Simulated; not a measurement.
## Geometry relaxation, with input and output: CsO$_{2}$

CsO$_{2}$ (3 atoms in the cell), computed with DFT PBEsol, scalar-relativistic, plane waves, PAW, no spin polarisation.

The structure derives from an entry of the Crystallography Open Database. Figures and captions count atoms from 1; the log counts them from 0 in places.

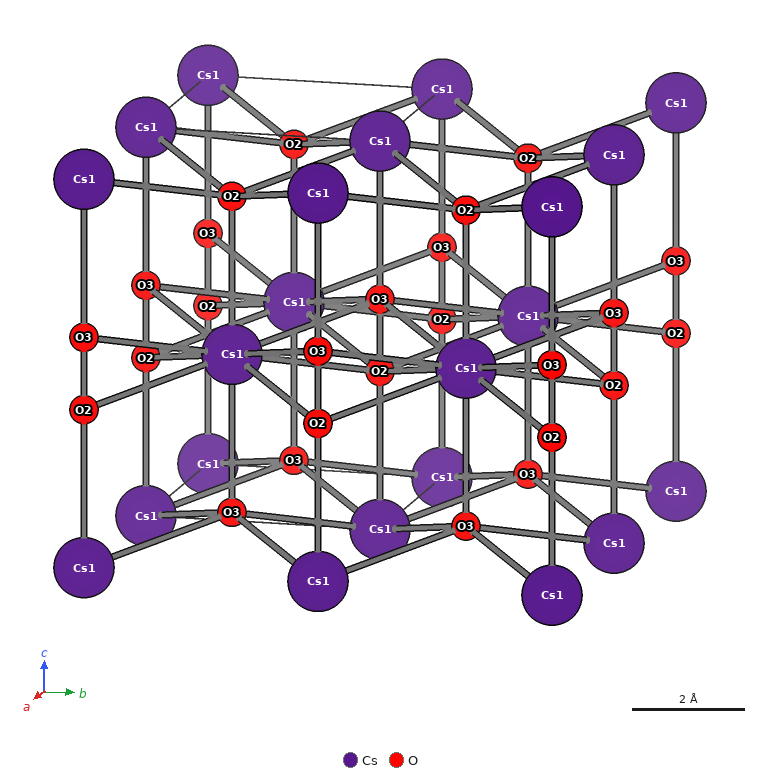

**Figure 1.** The structure as given in the input (ball-and-stick view of the cell 2 times as large as that of the calculation, set on its symmetry axes, repeated 2 × 2 × 1, seen slightly off an axis; atoms are numbered from 1 in the order of the input).

### Input file
```yaml
crystal:
  lattice:
    - [-2.16344854, 2.16344854, 3.5596160274]
    - [2.16344854, -2.16344854, 3.5596160274]
    - [2.16344854, 2.16344854, -3.5596160274]
  atoms:
    - { symbol: Cs, position: [0.0, 0.0, 0.0] }
    - { symbol: O, position: [0.406856101, 0.406856101, 0.0] }
    - { symbol: O, position: [0.593143899, 0.593143899, 0.0] }
basis:
  ecutwfc: 420
  ecutrho_ratio: 4
kpoints:
  mp_grid: { grid: [10, 10, 10] }
hamiltonian:
  xc: pbesol
scf:
  occupations: { method: gaussian, width: 0.05 }
output:
  forces: true
  stress: true
  eigenvalues: true
relax:
  f_tol: 0.01
  max_steps: 30
  cell: { stress_tol: 0.04 }
```

### Log
```
Engine: dft, aarch64-unknown-linux-gnu
Pseudopotentials: kind: paw
Pseudopotential: Cs, paw, valence charge 9, recommended cutoff 420 eV (normal), Cs.paw
Pseudopotential: O, paw, valence charge 6, recommended cutoff 420 eV (normal), O.paw
Functional definition: PBEsol
  exchange = pbesol_x
  correlation = pbesol_c
Crystal: 3 atoms, lattice volume = 66.643 Å³
Basis set: ecut = 420 eV, 1283 PW (Γ), exchange–correlation on 64×64×64 points (8 copies of the dense FFT grid, shifted against one another)
Bands: 15, of which v1, the nominal top of the filled ones, is band 11 counted from 1 (10 counted from 0)
Symmetry: 16 space group operations
Space group: I4/mmm (ITA 139), of the structure as read, at distance tolerance 4.1e-5 Å
k-points: 102 of 1000
Non-local potential: Cs, projectors of the file, l = 0: 3, l = 1: 2, l = 2: 2, l = 3: 2
Non-local potential: O, projectors of the file, l = 0: 2, l = 1: 2, l = 2: 1
PAW form: soft (Blöchl's): semilocal exchange-correlation on the pseudo side does not see the compensation charge
PAW frozen core: Cs, regenerated for the run's functional, and the local potential with it (the file was generated under x = pbe(κ = 0.804, μ = 0.2195149727645171), c = pbe(β = 0.06672455060314922))
PAW frozen core: O, regenerated for the run's functional, and the local potential with it (the file was generated under x = pbe(κ = 0.804, μ = 0.2195149727645171), c = pbe(β = 0.06672455060314922))
PAW one-centre angular grid: Cs, 194 points (default); XC on 64 Gauss nodes
PAW one-centre angular grid: O, 110 points (default); XC on 64 Gauss nodes
Initial density: superposition of atomic densities (neutral atoms: chi_scale 0, normalization atom), corrected by the library's trained network
Initial wavefunctions: pseudopotential atomic-orbital guess
Functional: x = pbesol(κ = 0.804, μ = 0.12345679012345678), c = pbesol(β = 0.046)
SCF iter   1: F=—  HF=-6704.933989 eV  |F-HF|=—  |Δ(HF+E_count)|=         —  Δρ=1.14e-2  dr2=8.87e-2  ethr=1.77e-3  ⟨swp⟩=6.0  Hψ=9061  notcnv=0
preconditioner: auto → LDOS  [metal: Δε(μ)=0.002 eV  Ē_g=11.841 eV  σ=0.050 eV  W_gap=0.02  n_scr=14 (ndim 8)  ℏωp=18.8 eV  f_vac=0.075  D(μ)=9.02/eV (n_scr^D=144)  β→1.0]
SCF iter   2: F=—  HF=-6704.911581 eV  |F-HF|=—  |Δ(HF+E_count)|=   2.24e-2  Δρ=4.57e-3  dr2=1.78e-2  ethr=4.22e-4  ⟨swp⟩=3.1  Hψ=3601  notcnv=0
SCF iter   3: F=—  HF=-6704.909814 eV  |F-HF|=—  |Δ(HF+E_count)|=   1.77e-3  Δρ=2.26e-3  dr2=3.80e-3  ethr=8.49e-5  ⟨swp⟩=2.8  Hψ=2632  notcnv=0
SCF iter   4: F=—  HF=-6704.909142 eV  |F-HF|=—  |Δ(HF+E_count)|=   6.72e-4  Δρ=4.08e-4  dr2=5.59e-5  ethr=1.81e-5  ⟨swp⟩=2.0  Hψ=2488  notcnv=0
SCF iter   5: F=—  HF=-6704.909137 eV  |F-HF|=—  |Δ(HF+E_count)|=   4.68e-6  Δρ=7.04e-5  dr2=1.50e-6  ethr=2.66e-7  ⟨swp⟩=2.0  Hψ=2464  notcnv=0
SCF iter   6: F=-6704.909141 eV  HF=-6704.909141 eV  |F-HF|=4.10e-8  |Δ(HF+E_count)|=   3.43e-6  Δρ=9.20e-6  dr2=5.71e-8  ethr=4.76e-10  ⟨swp⟩=7.1  Hψ=7786  notcnv=0
SCF 1 converged in 6 iterations: F = -6704.909141 eV  dr2 = 5.71e-8
  greatest PAW one-centre occupation: 0.925 electrons in one spin orbital (limit 2), on the Cs atom at site 0 (counted from 0), in its partial waves of l = 0
relax step   1: F+E_penalty+E_count = -6704.90914075 eV  Δ(F+E_penalty+E_count) = +0.000e0 eV  max|allowed force component| = 4.070e-4 eV/Å  Δτ_max = 0.0000 Å  P = -0.028 GPa  Ω = 66.643 Å³  (6 SCF iters, dr2 threshold 1.00e-7 eV, accepted)
Initial density: handed on by an earlier stage of this run
Initial wavefunctions: pseudopotential atomic-orbital guess (no wavefunctions were taken with the density)
iter 1 solved again at ethr=3.68e-7 eV; its pass at ethr=3.10e-3 eV (dr2=7.73e-5 eV) is discarded
SCF iter   1: F=—  HF=-6704.909143 eV  |F-HF|=—  |Δ(HF+E_count)|=         —  Δρ=9.03e-6  dr2=5.34e-8  ethr=3.68e-7  ⟨swp⟩=3.0  Hψ=13252  notcnv=0
eigensolver tolerance schedule: the retry pair's looser diagonalisation over-reported the residual by 1446.31 of it (diagonalisation noise at 0.21 of the residual, at the tolerance the schedule requests for it); recorded, not acted on — ethr = c·dr2/N_el stays at c = 1.0e-1
preconditioner: auto → LDOS  [metal: Δε(μ)=0.005 eV  Ē_g=13.399 eV  σ=0.050 eV  W_gap=0.05  n_scr=14 (ndim 8)  ℏωp=19.8 eV  f_vac=0.061  D(μ)=9.84/eV (n_scr^D=152)  β→1.0]
SCF iter   2: F=—  HF=-6704.909141 eV  |F-HF|=—  |Δ(HF+E_count)|=   2.25e-6  Δρ=4.41e-6  dr2=2.11e-8  ethr=2.54e-10  ⟨swp⟩=2.1  Hψ=2571  notcnv=0
SCF iter   3: F=—  HF=-6704.909141 eV  |F-HF|=—  |Δ(HF+E_count)|=   3.86e-9  Δρ=2.92e-6  dr2=4.91e-9  ethr=1.00e-10  ⟨swp⟩=2.4  Hψ=2347  notcnv=0
SCF iter   4: F=—  HF=-6704.909141 eV  |F-HF|=—  |Δ(HF+E_count)|=   1.17e-9  Δρ=9.86e-7  dr2=5.81e-10  ethr=2.34e-11  ⟨swp⟩=2.0  Hψ=2403  notcnv=0
SCF iter   5: F=-6704.909141 eV  HF=-6704.909141 eV  |F-HF|=6.37e-12  |Δ(HF+E_count)|=  5.82e-11  Δρ=1.19e-7  dr2=8.44e-12  ethr=1.00e-12  ⟨swp⟩=4.3  Hψ=7618  notcnv=0
SCF 2 converged in 5 iterations: F = -6704.909141 eV  dr2 = 8.44e-12
relax step   2: F+E_penalty+E_count = -6704.90914078 eV  Δ(F+E_penalty+E_count) = -2.368e-8 eV  max|allowed force component| = 7.087e-4 eV/Å  Δτ_max = 0.0000 Å  P = -0.028 GPa  Ω = 66.643 Å³  stress off target by 3.02e-2 GPa  SCF on the basis re-selected at this cell (its energy is not comparable with the rows above)  (5 SCF iters)
```

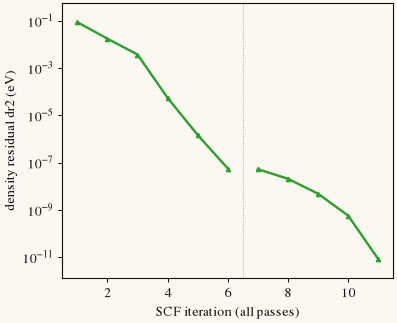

**Figure 2.** Convergence of the self-consistent field: density residual dr2 against the SCF iteration. The dotted lines part the SCF passes of the relaxation: geometry steps, rejected trials and re-solves on a re-selected basis. The passes take 6 and 5 iterations.

```
basis re-selected at this cell: Δ(F+E_penalty+E_count) = -2.368e-8 eV, ΔP = -0.000 GPa vs the last step (what re-selecting the basis moved, of the pressure what is left beyond the Pulay correction that the steps carried, after the strain that the cell walked since its last selection, with what the two solves' SCF thresholds leave and, on support functions, any second-order correction that the steps lacked; it is no measure of the basis error at this ecutwfc). This SCF's stress stands 3.02e-2 GPa from its target on what of the cell is left free (relax.cell.stress_tol is 4.00e-2 GPa) and its largest allowed force component is 7.09e-4 eV/Å (relax.f_tol is 1.00e-2 eV/Å): within both
SCF converged after 5 iterations
Free energy (F): -6704.909141 eV
Harris-Foulkes:  -6704.909141 eV  (|F-HF|=6.37e-12)
Internal energy: -6704.896835 eV  (E = F + TS)
E sigma→0 (E₀):  -6704.902988 eV
Entropy (-TS):   -0.012305 eV (-4.102 meV/atom)
Fermi energy:    4.563657 eV
--- Per-component energies (eV) ---
  E_band       = -97.577368
  E_kinetic    = 487.847096
  E_local      = -1158.886833  (includes V_loc(G=0)·N_el)
  E_nonlocal   = 128.707985
  E_hartree    = 423.350896
  E_xc         = -316.882354
  E_vxc        = -310.975004  (∫ρ·V_xc dr)
  E_paw        = -5286.414136  (= ΣΔE_a)
  E_vpaw       = -90.977023  (= ΣTr[D̂ρ^β])
  E_aug_tail   = 0.004594  (compensation charges beyond the density's cutoff)
  E_ewald      = -982.838820
  E_core_change = 0.214736  (= ΣΔE_core)
  E_smearing   = -0.012305  (= −TS)
  E_closure    = -0.000000  (closes the sum)
  Σ components = -6704.909141   (vs F -6704.909141, Δ=0.00e0)
--- Forces (eV/Å), atoms counted from 1 ---
  atom   1  Cs    -0.00000000     0.00000000     0.00000000
  atom   2  O      0.00000000     0.00000000     0.00070870
  atom   3  O      0.00000000     0.00000000    -0.00070870
  max |Σ_I F_I| component: 1.30e-18 eV/Å
--- Stress (GPa, compression-positive) ---
       -0.030246       0.000000       0.000000
        0.000000      -0.030246       0.000000
       -0.000000       0.000000      -0.022983
  P = ⅓ Tr σ = -0.0278 GPa (-0.278 kbar)
--- Band table (eV; the first three rows and the last of 102) ---
  k-point 0: bands = ["-18.9071", "-15.7969", "-9.3367", "-2.7286", "-2.7286", "-2.4283", "-2.0773", "-0.2683", "-0.2683", "4.1621", "4.1621", "8.6970", "9.7949", "12.0441", "12.1831"]
  k-point 1: bands = ["-18.8968", "-15.8031", "-9.3458", "-2.7936", "-2.6667", "-2.4389", "-2.0234", "-0.5338", "-0.2438", "4.1149", "4.2524", "9.0342", "10.0966", "11.7056", "11.9897"]
  k-point 2: bands = ["-18.8719", "-15.8126", "-9.3704", "-2.9577", "-2.7034", "-2.4562", "-1.8934", "-0.8871", "-0.1782", "3.9931", "4.4497", "9.7955", "10.9517", "11.1000", "11.8333"]
  k-point 101: bands = ["-18.8395", "-15.8085", "-9.6127", "-3.0819", "-3.0819", "-2.5800", "-1.7880", "-0.0591", "-0.0591", "4.7047", "4.7047", "8.4356", "10.4859", "11.0821", "13.0805"]
--- Relaxed structure (1 steps of the walk, 1 accepted, 1 SCFs on fresh bases) ---
  F+E_penalty+E_count = -6704.90914078 eV   max|allowed force component| = 7.087e-4 eV/Å   (the final SCF, on the basis selected at the relaxed cell)
  cell:  # Å, volume = 66.6433 Å³
    - [-2.16344854, 2.16344854, 3.5596160274]
    - [2.16344854, -2.16344854, 3.5596160274]
    - [2.16344854, 2.16344854, -3.5596160274]
  atoms:
    - { symbol: Cs, position: [0.0, 0.0, 0.0] }
    - { symbol: O, position: [0.40685610099999997, 0.40685610099999997, 0.0] }
    - { symbol: O, position: [0.5931438989999999, 0.5931438989999999, 0.0] }
```

### Summary

- outcome: converged
- space group (tolerance 0.01 Å): I4/mmm (139)
- electrons treated: 21
- free energy: −6704.9091 eV
- Fermi energy: 4.564 eV
- gap on the k-point mesh: none (metallic)
- pressure: −0.03 GPa
- final volume: 66.64 Å³
- largest force (length of the vector) at the end: 0.001 eV/Å
- final cell: a = 4.694 Å, b = 4.694 Å, c = 4.694 Å, α = 125.11°, β = 125.11°, γ = 81.36°
- hardware: 4 threads of an Arm (aarch64) CPU, shared host
- wall time: 6.8 s (CPU time 25 s)
- peak memory: 0.43 GiB

### Remarks

The cell holds an odd number of electrons but the run has no spin polarisation, so it comes out as a metal.
